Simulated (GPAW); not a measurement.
# Cost against accuracy in the optics of GeSe2, part 2 of 2

Aim: to see which settings the spectrum of GeSe2 depends on, and what each costs.

GPAW 26.7.0; DFT, PBE, plane-wave PAW (GPAW data sets), scalar-relativistic, RPA, optical limit.

So far, electronic dielectric constant ε∞, mean over x, y and z (by symmetry where fewer were run): step 4 (dielectric function, RPA) 8.46.

**7. Scissors of 1.5 eV (continued)**

The Im ε has structure finer than the step of the table below, so its rows give means over 1 eV, whole bins alone (the curve runs from 0 to 15.0 eV). Peaks (eV: height): base run 2.5: 6.96, 4.9: 8.64; scissors of 1.5 eV 4.1: 7.04, 6.4: 8.73.

The runs together. Table of Im ε by photon energy; means over each step:

```
photon energy (eV)  base run  scissors of 1.5 eV
                 1     0.292              0.0573
                 2      3.85               0.170
                 3      5.91                1.27
                 4      5.86                6.14
                 5      8.18                5.21
                 6      6.73                7.70
                 7      5.22                7.55
                 8      4.39                6.09
                 9      4.05                4.80
                10      3.00                4.40
                11      2.21                3.69
                12      1.57                2.62
                13      1.21                1.94
                14     0.914                1.44
```

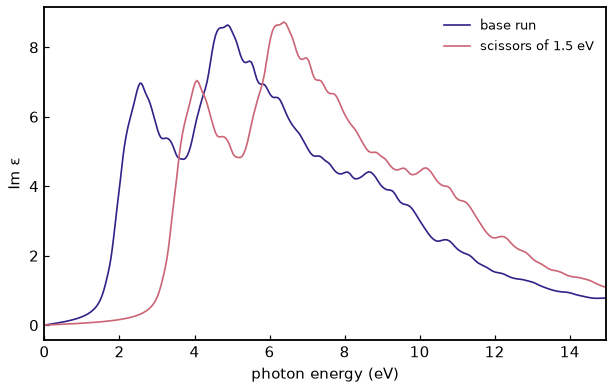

Im ε, plotted against photon energy.

ε∞ along x goes from 8.15 to 6.36 and the main peak goes from 4.88 to 6.38 eV, at about the same cost with the bands' step included (this step alone took 1.9 min, against 1.8 min). The two runs hold different numbers of directions, so their times don't compare closely.

**8. Fewer bands**

How many empty bands does the window need?

The input, df.py:

```python
from gpaw.response.df import DielectricFunction

df = DielectricFunction('full.gpw', frequencies={'type': 'nonlinear', 'domega0': 0.03, 'omega2': 8},
                        ecut=50,
                        eta=0.15,
                        nbands=32,
                        txt='df.txt')
for direction in ['x']:
    df.get_dielectric_function(xc='RPA', direction=direction, filename=f'df_{direction}.csv')
```

Started as:

```sh
> OMP_NUM_THREADS=1 python df.py
```

What it wrote:

```text
Using integrator: PointIntegrator
NonLinearFrequencyDescriptor(from 0.000 to 26.267 eV, 372 points)
Nonperiodic BCs:  [False False False]
Using integrator: PointIntegrator
NonLinearFrequencyDescriptor(from 0.000 to 26.267 eV, 372 points)
Nonperiodic BCs:  [False False False]

Calculating chi0 body with:
    Ground state adapter containing:
    Number of spins: 1
    Number of kpoints: 512
    Number of irreducible kpoints: 78
    Number of completely occupied states: 16
    Number of partially occupied states: 16

    Linear response parametrization:
    q_c: [0.0, 0.0, 0.0]
[...]
Calculating chi0 optical extensions with:
    Ground state adapter containing:
    Number of spins: 1
    Number of kpoints: 512
    Number of irreducible kpoints: 78
    Number of completely occupied states: 16
    Number of partially occupied states: 16

    Linear response parametrization:
    Number of frequency points: 372
    Planewave cutoff: 50.0
    Number of bands: 32
    Number of planewaves: 129
    Broadening (eta): 0.15
Integrating chi0 head and wings.

Symmetries of q_c:
    Direct symmetries (Uq -> q): 4
    Indirect symmetries (TUq -> q): 4
In total 8 allowed symmetries.

78 groups of equivalent kpoints. 84.765625% reduction.

Integral kind: spectral function wings
```

Run time: 47 s. Hardware: 1 thread of Arm Neoverse V2, shared host; peak memory 0.55 GiB.

Numbers from this step:

```
electronic dielectric constant ε∞ along x : 7.947
main peak of Im epsilon, first axis       : 4.888 eV
```

The runs together. Table of Im ε by photon energy; read off at these points:

| photon energy (eV) | base run | fewer bands |
| --- | --- | --- |
| 0.0 | 0 | 0 |
| 1.0 | 0.241 | 0.236 |
| 2.0 | 3.96 | 3.88 |
| 2.5 | 6.86 | 6.73 |
| 2.6 | 6.93 | 6.81 |
| 3.0 | 5.68 | 5.58 |
| 4.0 | 5.66 | 5.43 |
| 5.0 | 8.45 | 8.22 |
| 6.0 | 6.68 | 6.57 |
| 7.0 | 5.11 | 4.94 |
| 8.0 | 4.39 | - |
| 9.0 | 3.99 | - |
| 10.0 | 3.01 | - |
| 11.0 | 2.20 | - |
| 12.0 | 1.53 | - |
| 13.0 | 1.24 | - |
| 14.0 | 0.930 | - |

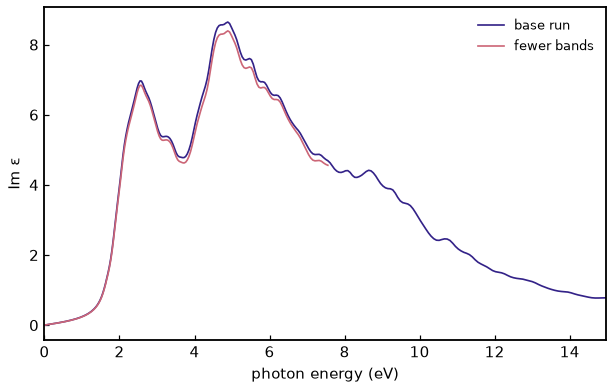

Im ε, plotted against photon energy.

ε∞ along x goes from 8.15 to 7.95 and the main peak hardly moves (4.881 to 4.888 eV), at about the same cost with the bands' step included (this step alone took 47 s, against 1.8 min). The two runs hold different numbers of directions, so their times don't compare closely.

**9. The ladder**

Missteps, static runs and runs along another axis are left out of this table.

Times include the step that made the bands; memory is that of the last step alone.

Times are for 1 thread of Arm Neoverse V2, shared host. The series side by side:

```csv
no.,run,electronic dielectric constant ε∞ along x,"main peak of Im epsilon, first axis (eV)",time,memory (GiB)
1,"dielectric function, RPA",8.146,4.881,18 min,0.62
2,"long-range kernel, α = 0.2 with scissors of 1 eV",7.434,5.610,18 min,0.62
3,scissors of 1.5 eV,6.360,6.381,18 min,0.62
4,fewer bands,7.947,4.888,16 min,0.55
```

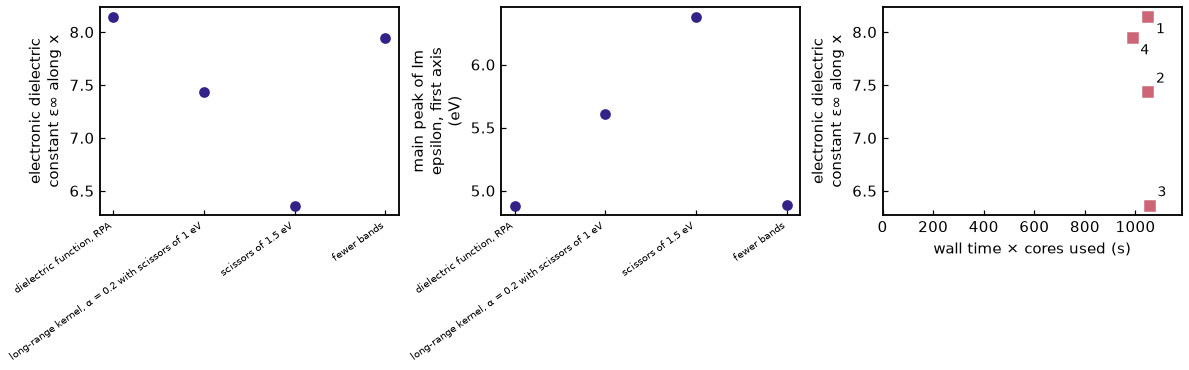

The series as plots; the last panel sets the first result against cost, with the runs numbered as in the table.

**10. Summary of results**

```yaml
electronic_dielectric_constant_eps_infinity_mean_over_x_y_and_z_by_symmetry_where_fewer_were_run_rpa: 8.46
main_peak_of_im_epsilon_first_axis: 4.88 eV
```

What this shows: ε∞, missteps apart, moves most in “scissors of 1.5 eV, E ∥ x” (-22 %), “long-range kernel, α = 0.2 with scissors of 1 eV, E ∥ x” (-9 %) and “fewer bands, E ∥ x” (-2 %). On the mesh the gap is 1.08 eV and the least direct gap 1.45 eV, so on this mesh the band edges lie at different points. Across the runs of step 9 the electronic dielectric constant ε∞ along x runs from 6.36 (scissors of 1.5 eV) to 8.15 (dielectric function, RPA). In the base spectrum excitons and phonon-assisted transitions are missing; PBE gaps are as a rule too small, which pulls the onset down and ε∞ up. Long-range and bootstrap kernels model the attraction of electron and hole only roughly. The sum runs over mesh points, so small or evenly spaced maxima can still be ripples of the mesh. Besides steps told in other documents, this task had 1 run with a known fault of program or setting; those not told in a step above aren't shown.

[Machine, clock and banner lines and Python warnings are left out of the logs.]

[Logs are printed without paths, hosts, clocks, repeated set-up lines and the standing remarks that a program may print on its own settings, such as how far it seeks lower states.]

[Hosts, paths, dates, database ids (printed as entryN), source tags and the programs' standing remarks are cut or masked in the printed files.]
